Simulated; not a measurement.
**BO (quartet): one geometry, many settings at distance B1–O2 = 1.403 Å**

Aim: run BO (quartet) at one geometry under a spread of methods and options, and see what each costs and gives.

Computed with an electronic-structure code, Gaussian basis. Level: the settings change from run to run.

21 further runs of the same task are left out: 15 that didn't finish, 6 set aside as unsound or not needed.

### 1 What is computed

The geometry derives from a PBE0/def2-TZVP stationary point (not a proven minimum). One bond is set to the value named and the two fragments are kept rigid.

2 atoms, charge 0, spin multiplicity 4.

Atoms are counted from 1 here; the program's logs count them from 0.

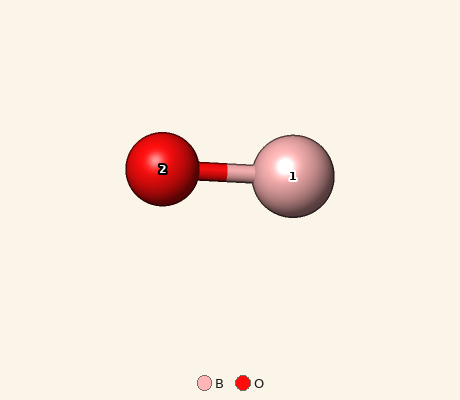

The geometry (boron pink, oxygen red); atoms are numbered from 1 in the order of the file.

Geometry (Å):

```xyz
2

B     0.0000    0.0000    0.0000
O     0.0000    0.0000    1.4032
```

### 2 MRCISD+Q(relaxed)(3,6)/def2-SVP

The input, in.yaml:

```yaml
crystal:
  periodic: [false, false, false]
  atoms:
    - {symbol: B, position_ang: [0.000000, 0.000000, 0.000000]}
    - {symbol: O, position_ang: [0.000000, 0.000000, 1.403204]}
basis:
  gaussian: {orbitals: def2-SVP}
magnetization: {spin_polarized: false, initial_magnetization: 3}
correlation: {method: fic_mrcisd_q_relaxed, electrons: all, active_space: {window: {electrons: 3, orbitals: 6}}}
```

Run with:

```bash
$ dft run in.yaml --threads 1 --pin off --events-out ev --progress --plain --max-ram 2393MiB
```

The log of the run, cut to the lines that bear on the results:

```text
Functional definition: HF
  name "HF"
  cite "Fock, Z. Phys. 61, 126 (1930) doi:10.1007/BF01340294"
  parent pbe
[...]
274 factors; integrals over basis functions are off by at most 1.2e-3 eV
[...]
mean field -2701.70820798 eV, -99.2859453597 hartree, gradient 2.0e-6 eV, S^2 3.750000; 9 other end points of the search recorded, 0 dependent functions left out
reference -2701.70820798 eV, -99.2859453597 hartree; 8, 5 occupied and 20, 23 virtual orbitals, 274 factors
state -2701.77475088 eV, -99.2883907662 hartree
contracted CI cycle   1: correlation 0.00000000 eV, 0.0000000000 hartree, residual 2.47e1 eV
contracted CI cycle   2: correlation -4.85860367 eV, -0.1785503915 hartree, residual 3.64e0 eV
contracted CI cycle   3: correlation -5.04159783 eV, -0.1852753028 hartree, residual 1.32e0 eV
contracted CI cycle   4: correlation -5.06932704 eV, -0.1862943327 hartree, residual 5.21e-1 eV
contracted CI cycle   5: correlation -5.07434399 eV, -0.1864787021 hartree, residual 2.40e-1 eV
contracted CI cycle   6: correlation -5.07564059 eV, -0.1865263512 hartree, residual 1.35e-1 eV
contracted CI cycle   7: correlation -5.07613648 eV, -0.1865445748 hartree, residual 8.93e-2 eV
contracted CI cycle   8: correlation -5.07627604 eV, -0.1865497036 hartree, residual 3.53e-2 eV
contracted CI cycle   9: correlation -5.07629490 eV, -0.1865503967 hartree, residual 1.19e-2 eV
contracted CI cycle  10: correlation -5.07629680 eV, -0.1865504666 hartree, residual 3.59e-3 eV
contracted CI cycle  11: correlation -5.07629698 eV, -0.1865504731 hartree, residual 1.31e-3 eV
state -2701.77475088 eV, -99.2883907662 hartree; corrected -2707.19005083 eV, -99.4873993686 hartree
WARN: 1 active orbitals are nearly empty or full. The corrections depend on them more than the energy does, and are more stable in an active space without them
Total energy: -2707.19005083 eV, -99.4873993686 hartree
```

Wall time 1.8 s (1 thread of Arm Neoverse V2, shared host).

From the report: 10 determinants; active occupations 1.00, 1.00, 1.00, 0.00, 0.00, 0.00. The report marks this result as in doubt.

### 3 MP2 on ROHF/STO-3G

The input, in.yaml:

```yaml
crystal:
  periodic: [false, false, false]
  atoms:
    - {symbol: B, position_ang: [0.000000, 0.000000, 0.000000]}
    - {symbol: O, position_ang: [0.000000, 0.000000, 1.403204]}
basis:
  gaussian: {orbitals: STO-3G}
magnetization: {spin_polarized: false, initial_magnetization: 3}
correlation: {method: mp2, electrons: valence}
```

Launched as before.

The log of the run, cut to the lines that bear on the results:

```text
Functional definition: HF
  name "HF"
  cite "Fock, Z. Phys. 61, 126 (1930) doi:10.1007/BF01340294"
  parent pbe
[...]
134 factors; integrals over basis functions are off by at most 2.8e-5 eV
[...]
mean field -2667.50834500 eV, -98.0291235765 hartree, gradient 7.1e-7 eV, S^2 3.750000; 10 other end points of the search recorded, 0 dependent functions left out
[...]
2 core orbitals not correlated: weight in the atoms' cores, before any rotation towards them, 1.000 or more for the frozen orbitals, at most 0.000 for the correlated occupied ones
reference -2667.50834500 eV, -98.0291235765 hartree; 6, 3 occupied and 2, 5 virtual orbitals, 134 factors
second order -0.88603689 eV of doubles, -0.01268320 eV of singles
Total energy: -2668.40706508 eV, -98.0621509304 hartree
```

Run time: 0.15 s. Hardware: 1 thread of Arm Neoverse V2, shared host.

### 4 NEVPT4(SD)(7,5)/6-31G

The input, in.yaml:

```yaml
crystal:
  periodic: [false, false, false]
  atoms:
    - {symbol: B, position_ang: [0.000000, 0.000000, 0.000000]}
    - {symbol: O, position_ang: [0.000000, 0.000000, 1.403204]}
basis:
  gaussian: {orbitals: 6-31G, point_charges: [{charge: 0.50, position_ang: [4.978, -0.711, 0.354]}]}
magnetization: {spin_polarized: false, initial_magnetization: 3}
correlation: {method: fic_nevpt4_sd, electrons: all, active_space: {window: {electrons: 7, orbitals: 5}}}
scf: {lower_state_search: off}
```

The command is unchanged.

The log of the run, cut to the lines that bear on the results:

```text
Functional definition: HF
  name "HF"
  cite "Fock, Z. Phys. 61, 126 (1930) doi:10.1007/BF01340294"
  parent pbe
[...]
201 factors; integrals over basis functions are off by at most 1.3e-4 eV
[...]
mean field -2703.10075867 eV, -99.3371206537 hartree, gradient 9.2e-6 eV, S^2 3.750000; 0 other end points of the search recorded, 0 dependent functions left out
reference -2703.10075867 eV, -99.3371206537 hartree; 8, 5 occupied and 10, 13 virtual orbitals, 201 factors
state -2703.10521821 eV, -99.3372845389 hartree
state -2703.10521821 eV, -99.3372845389 hartree; corrected -2706.31593450 eV, -99.4552761862 hartree
Total energy: -2706.31593450 eV, -99.4552761862 hartree
Checks for a lower state left out: stability, starts, cluster_reference, orbital_swaps, neighbouring_geometries, increment
```

Run time: 0.24 s. Hardware: 1 thread of Arm Neoverse V2, shared host.

From the report: 10 determinants; active occupations 2.00, 2.00, 1.00, 1.00, 1.00.

### 5 CASSCF(9,6)/def2-mTZVP

The input, in.yaml:

```yaml
crystal:
  periodic: [false, false, false]
  atoms:
    - {symbol: B, position_ang: [0.000000, 0.000000, 0.000000]}
    - {symbol: O, position_ang: [0.000000, 0.000000, 1.403204]}
basis:
  gaussian: {orbitals: def2-mTZVP}
magnetization: {spin_polarized: false, initial_magnetization: 3}
correlation: {active_space: {window: {electrons: 9, orbitals: 6}, states: [{multiplicity: 4, weights: [1, 0.5]}], root: 1}}
output: {forces: true}
```

Same command.

The log of the run, cut to the lines that bear on the results:

```text
Functional definition: HF
  name "HF"
  cite "Fock, Z. Phys. 61, 126 (1930) doi:10.1007/BF01340294"
  parent pbe
[...]
662 factors; integrals over basis functions are off by at most 1.8e-7 eV
[...]
mean field -2704.92989423 eV, -99.4043401457 hartree, gradient 1.2e-6 eV, S^2 3.750000; 11 other end points of the search recorded, 0 dependent functions left out
reference -2704.92989423 eV, -99.4043401457 hartree; 8, 5 occupied and 35, 38 virtual orbitals, 662 factors
state -2704.91466174 eV, -99.4037803618 hartree
state -2704.44320067 eV, -99.3864544873 hartree
[...]
Total energy: -2704.44320067 eV, -99.3864544873 hartree
Atom 0 at     0.000000     0.000000     0.000000 Å, force    -0.000000    -0.000000    -0.095062 eV/Å
Atom 1 at     0.000000     0.000000     1.403204 Å, force     0.000000     0.000000     0.095062 eV/Å
Dipole moment:     0.000000    -0.000000    -0.226469 e Å
```

Wall time 1.4 s (1 thread of Arm Neoverse V2, shared host).

From the report: 20 determinants; active occupations (of the averaged states) 2.00, 2.00, 1.67, 1.33, 1.00, 1.00.

### 6 CCSDT(Q)/B/6-31G

The input, in.yaml:

```yaml
crystal:
  periodic: [false, false, false]
  atoms:
    - {symbol: B, position_ang: [0.000000, 0.000000, 0.000000]}
    - {symbol: O, position_ang: [0.000000, 0.000000, 1.403204]}
basis:
  gaussian: {orbitals: 6-31G}
magnetization: {spin_polarized: true, initial_magnetization: 3}
hamiltonian: {xc: {name: B3LYP}}
correlation: {method: ccsdt_q_b, electrons: outside_noble_gas, diis_vectors: 4}
accuracy: high
scf: {omitted_lower_state_checks: [cluster_reference]}
```

Launched as before.

The log of the run, cut to the lines that bear on the results:

```text
Functional definition: B3LYP
  name "B3LYP"
  cite "Stephens, Devlin, Chabalowski & Frisch, J. Phys. Chem. 98, 11623 (1994) doi:10.1021/j100096a001"
  cite "Becke, Phys. Rev. A 38, 3098 (1988) doi:10.1103/PhysRevA.38.3098"
  cite "Lee, Yang & Parr, Phys. Rev. B 37, 785 (1988) doi:10.1103/PhysRevB.37.785"
  cite "Vosko, Wilk & Nusair, Can. J. Phys. 58, 1200 (1980) doi:10.1139/p80-159"
[...]
356 factors; integrals over basis functions are off by at most 2.6e-9 eV
[...]
mean field -2715.44974409 eV, -99.7909374972 hartree, gradient 2.1e-8 eV, S^2 3.751289; 4 other end points of the search recorded, 0 dependent functions left out
2 core orbitals not correlated: weight in the atoms' cores, before any rotation towards them, 1.000 or more for the frozen orbitals, at most 0.000 for the correlated occupied ones
reference -2702.88774179 eV, -99.3292924275 hartree; 6, 3 occupied and 10, 13 virtual orbitals, 356 factors
second order -3.09144216 eV of doubles, -0.17326435 eV of singles
cycle   1  -3.19470447 eV  change    6.2e-2 eV  update   7.4e-2
[...]
cycle  64  -3.85741754 eV  change  -7.0e-11 eV  update  5.2e-11
perturbative correction -0.03350680 eV, -0.0012313521 hartree
WARN: these amplitudes may be one of several solutions (largest doubles amplitude 0.89, level shift 0.00 eV)
Total energy: -2706.77866612 eV, -99.4722812596 hartree
Checks for a lower state left out: cluster_reference
```

It took 5.5 s on 1 thread of Arm Neoverse V2, shared host.

From the report: ⟨S²⟩ of the determinant 3.751 (pure quartet: 3.75); correlation -3.8909 eV; T1 0.014; largest double amplitude 0.89. The orbitals are Kohn-Sham ones, so correlation energy and T1 don't compare with those on Hartree-Fock orbitals. The report flags that the cluster equations may have other roots.

### 7 The runs in one table

Where basis and cores are those of an earlier FCI/6-31G run (-2706.7936 eV), and the state is the same kind, the miss against it is given. † marks a result that the program doubts.

```
                                                level         correlated  functions  energy (eV)  from FCI (meV)    time
                    MRCISD+Q(relaxed)(3,6)/def2-SVP †                all         28   -2707.1901                   1.8 s
                                   MP2 on ROHF/STO-3G            valence         10   -2668.4071                  0.15 s
        NEVPT4(SD)(7,5)/6-31G (beside a point charge)                all         18   -2706.3159                  0.24 s
CASSCF(9,6)/def2-mTZVP (excited root 1 of an average)                            43   -2704.4432                   1.4 s
               CCSDT(Q)/B/6-31G (on B3LYP orbitals) †  outside noble gas         18   -2706.7787            14.9   5.5 s
```

### 8 Outcome

| quantity | value |
| --- | --- |
| runs | 5 |
| quickest | MP2 on ROHF/STO-3G, 0.15 s |
| slowest | CCSDT(Q)/B/6-31G (on B3LYP orbitals) †, 5.5 s |

**Reading.** Total energies in different bases, with other cores or another treatment of relativity can't be set against each other. CCSDT(Q)/B/6-31G (on B3LYP orbitals) † took 37 times as long as MP2 on ROHF/STO-3G; the jobs differ in more than the method. Cores frozen from Kohn-Sham orbitals shift the total energy.
